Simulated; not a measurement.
# LiCl (Fm-3m): phonons and vibrational spectra, part 2 of 2

The cell of LiCl (Fm-3m) is at rest. What are its phonons? After the zone centre comes a 4×4×4 q mesh on a 8×8×8 k mesh.

DFT PBE, scalar-relativistic, plane waves, PAW.

So far, highest frequency on the path or at a solved wavevector (cm⁻¹): step 3 (response at finite wavevector) 388.

The database entry behind the starting cell differs from later determinations by our own check (0.1 to 0.3 % short, probably kX units), so it need not match the best structure at ambient conditions.

### Step 4. Finite displacements in a supercell

Finite displacements in a 2×2×2 supercell give force constants from forces alone. They are exact at the wavevectors that the supercell holds, where they check the linear-response result.

The input, input.yaml:

```yaml
crystal:
  lattice:
    - [0.0, 2.5751358477, 2.5751358477]
    - [2.5751358477, 0.0, 2.5751358477]
    - [2.5751358477, 2.5751358477, 0.0]
  atoms:
    - { symbol: Li, position: [0.0, 0.0, 0.0] }
    - { symbol: Cl, position: [0.5, 0.5, 0.5] }
kpoints:
  mp_grid: { grid: [8, 8, 8] }
hamiltonian:
  xc: pbe
scf:
  occupations: { method: fixed }
output:
  eigenvalues: true
phonons:
  method: fd
  supercell: [2, 2, 2]
  temperatures: { t_max: 1000, t_step: 50 }
  qpath:
    path:
      - [[0.0, 0.0, 0.0], [0.5, 0.0, 0.5], [0.625, 0.25, 0.625]]
      - [[0.375, 0.375, 0.75], [0.0, 0.0, 0.0], [0.5, 0.5, 0.5], [0.5, 0.25, 0.75], [0.5, 0.0, 0.5]]
    npoints: 10
  non_analytic_term:
    high_frequency_dielectric_tensor: [[2.9443, 0.0, 0.0], [0.0, 2.9443, 0.0], [0.0, 0.0, 2.9443]]
    born_effective_charges:
      - { species: Li, tensor: [[1.1875, 0.0, 0.0], [0.0, 1.1875, 0.0], [0.0, 0.0, 1.1875]] }
      - { species: Cl, tensor: [[-1.1875, 0.0, 0.0], [0.0, -1.1875, 0.0], [0.0, 0.0, -1.1875]] }
    source: "zone-centre run at this cell"
```

Started as:

```bash
> dft run input.yaml --threads 4 --pin off --max-ram 7168MiB --backend cpu --events-out ev --progress --plain --runs-dir out
```

Numbers of over 12 decimals in the logs are rounded to 6 here.

The log of the run:

```text
[...]
Crystal: 16 atoms, lattice volume = 273.225 Å³
Basis set: ecut = 420 eV, 5329 PW (Γ), exchange–correlation on 100×100×100 points (8 copies of the dense FFT grid, shifted against one another)
Bands: 56, of which v1, the nominal top of the filled ones, is band 40 counted from 1 (39 counted from 0)
Symmetry: 384 space group operations
k-points: 8 of 64
[...]
SCF iter   1: F=—  HF=-10302.671170 eV  |F-HF|=—  |Δ(HF+E_count)|=         —  Δρ=9.49e-8  dr2=3.68e-11  ethr=1.00e-12  ⟨swp⟩=2.9  Hψ=1088  notcnv=0
[...]
SCF iter   2: F=-10302.671170 eV  HF=-10302.671170 eV  |F-HF|=3.64e-12  |Δ(HF+E_count)|=  1.82e-11  Δρ=2.98e-8  dr2=3.80e-12  ethr=1.00e-12  ⟨swp⟩=3.0  Hψ=1056  notcnv=0
SCF 1 converged in 2 iterations: F = -10302.671170 eV  dr2 = 3.80e-12
[...]
Symmetry: 8 space group operations
k-points: 13 of 64 (time reversal used)
iter 1 solved again at ethr=1.22e-8 eV; its pass at ethr=3.10e-3 eV (dr2=9.75e-6 eV) is discarded
[...]
SCF iter   6: F=-10302.671166 eV  HF=-10302.671166 eV  |F-HF|=5.46e-12  |Δ(HF+E_count)|=  1.51e-10  Δρ=3.63e-8  dr2=2.52e-12  ethr=1.00e-12  ⟨swp⟩=4.1  Hψ=2859  notcnv=0
SCF 2 converged in 6 iterations: F = -10302.671166 eV  dr2 = 2.52e-12
[...]
SCF iter   6: F=-10302.671162 eV  HF=-10302.671162 eV  |F-HF|=1.82e-12  |Δ(HF+E_count)|=  9.64e-11  Δρ=2.32e-8  dr2=1.80e-12  ethr=1.00e-12  ⟨swp⟩=5.0  Hψ=2716  notcnv=0
SCF 3 converged in 6 iterations: F = -10302.671162 eV  dr2 = 1.80e-12
[...]
SCF converged after 2 iterations
Free energy (F): -10302.671170 eV
[...]
Internal energy: -10302.671170 eV  (E = F + TS)
E sigma→0 (E₀):  -10302.671170 eV
Fermi energy:    1.601198 eV
[...]
--- Band table (eV; the first three rows and the last of 8) ---
  k-point 0: bands = [... 36 lower, 1.3506, 1.6012, 1.6012, 1.6012, 7.8606, 8.3326, 8.3326, 8.3326, ... 12 higher]
  k-point 1: bands = [... 36 lower, 1.3841, 1.3841, 1.5611, 1.5611, 8.3221, 8.5132, 8.9435, 8.9435, ... 12 higher]
  k-point 2: bands = [... 36 lower, 1.4693, 1.4693, 1.4693, 1.4693, 8.7685, 8.7685, 9.7196, 9.7196, ... 12 higher]
  k-point 7: bands = [... 36 lower, 1.2741, 1.2741, 1.2741, 1.2741, 9.9733, 9.9733, 9.9733, 9.9733, ... 12 higher]
--- Phonons: 2 displaced members + reference (amplitude 0.0025 Å, Σ member SCF iterations 12) ---
  symmetry images taken by strict's conditions (phonons.symmetry_images: auto; settled by no image being taken that strict refuses)
  ASR residual: 6.823e-5 → 0.000e0 eV/Å²; symmetrization residual: 2.657e-5 eV/Å²
  largest component of a force at the reference: 6.9e-29 eV/Å
  ASR residual per site (eV/Å²): 1.41e-5 6.82e-5
  Γ frequencies (cm⁻¹): 0.00 0.00 0.00 166.97 166.97 166.97
[...]
```

It took 6 s on 4 threads of Arm Neoverse V2, shared host; peak memory 0.74 GiB.

Numbers from this step:

```
atoms in the supercell               : 16
sum-rule residual before enforcement : 6.82e-5 eV/Å²
```

Interpolated from a 2×2×2 supercell, rough between the solved points, with the LO-TO term (at Γ the limit along the path; where Γ stands inside the path, tables give the limit on arrival). The phonon branches at the labelled points (cm⁻¹):

```tsv
point	branch 1	branch 2	branch 3	branch 4	branch 5	branch 6
Γ	0	0	0	167	167	383
X	127	127	181	181	190	210
U	118	159	172	174	222	249
jump to K	118	159	172	174	222	249
Γ	0	0	0	167	167	383
L	103	103	185	185	202	388
W	139	161	161	214	215	215
X	127	127	181	181	190	210
```

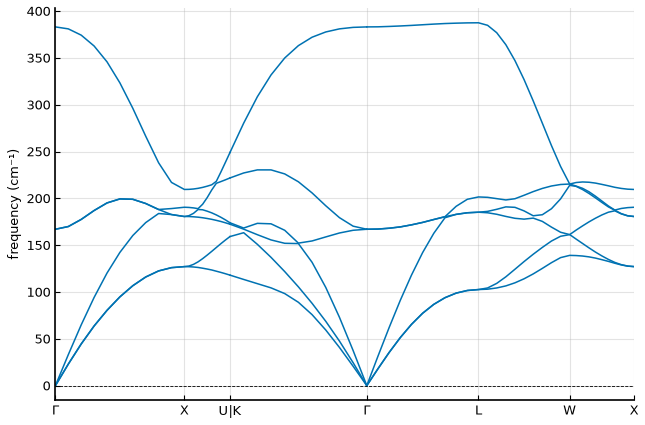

Phonon branches along the path.

The phonon density of states has structure finer than the step of the table below, so its rows give means over 25 cm⁻¹, whole bins alone (the curve runs from 2.5 to 388 cm⁻¹). Peaks (cm⁻¹: height): 107.5: 0.0410, 177.5: 0.0845.

Tetrahedra on a 22×22×22 mesh, mean over bins of 5 cm-1. Interpolated from a 2×2×2 supercell, rough between the solved points. The phonon density of states by wavenumber; means over each step:

```tsv
wavenumber (cm⁻¹)	phonon density of states (1/cm⁻¹/cell)
25	4.8e-4
50	0.00224
75	0.00704
100	0.0278
125	0.0340
150	0.0215
175	0.0624
200	0.0346
225	0.0128
250	0.00372
275	0.00460
300	0.00546
325	0.00647
350	0.00785
375	0.00893
```

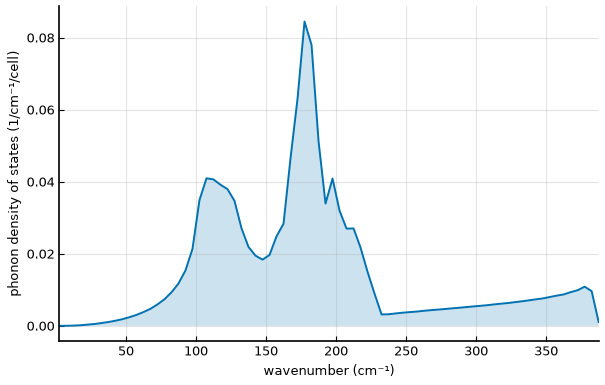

Phonon density of states, plotted against wavenumber.

At Γ the two methods differ by at most 0.0 cm⁻¹.

### Step 5. What came out

| Quantity | Value |
| --- | --- |
| space group (within 0.01 Å) | Fm-3m |
| volume per atom | 17.1 Å³ |
| gap on the k-mesh | 6.26 eV |
| highest optical mode at the zone centre (no LO-TO term) | 167 cm⁻¹ |
| top of the zone-centre spectrum with the field | 383 cm⁻¹ |
| lowest optical zone-centre mode | 167 cm⁻¹ |
| mean high-frequency dielectric constant | 2.94 |
| mean static dielectric constant | 15.5 |
| largest Born charge (third of the trace) | 1.19 e |
| lowest mode on the q mesh (acoustic modes at Γ apart) | 73.9 cm⁻¹ |
| highest frequency on the path or at a solved wavevector | 388 cm⁻¹ |
| zero-point energy per atom | 33.6 meV |
| heat capacity at 300 K | 23.3 J/(mol atoms K) |
| vibrational entropy at 300 K | 31.2 J/(mol atoms K) |
| Debye temperature (second moment) | 360 K |
| imaginary modes on the 4×4×4 q mesh | none |

**Reading.** The structure is a minimum as far as tested: no mode is imaginary at the 8 irreducible wavevectors of the 4×4×4 mesh, and the softest away from the acoustic zeros lies at 74 cm⁻¹. Without the field, the optical modes at Γ form one degenerate level at 167 cm⁻¹. The highest mode in this list at Γ, 167.0 cm⁻¹, is mostly motion of Li (84 % of the kinetic energy). With the macroscopic field of the longitudinal modes the top of the zone-centre spectrum lies at 383 cm⁻¹, against 167 cm⁻¹ without it. Lattice motion raises the mean dielectric constant from 2.944 to 15.50. The strongest infrared line is at 167 cm⁻¹. Finite displacements and linear response differ by 0.0 cm⁻¹ in the highest zone-centre mode. These are harmonic frequencies at zero temperature: anharmonic shifts, linewidths and thermal expansion are left out.

[Logs are printed without paths, hosts, clocks, repeated set-up lines and the standing remarks that a program may print on its own settings, such as how far it seeks lower states.]

[Hosts, paths, dates, database ids (printed as entryN), source tags and the programs' standing remarks are cut or masked in the printed files.]
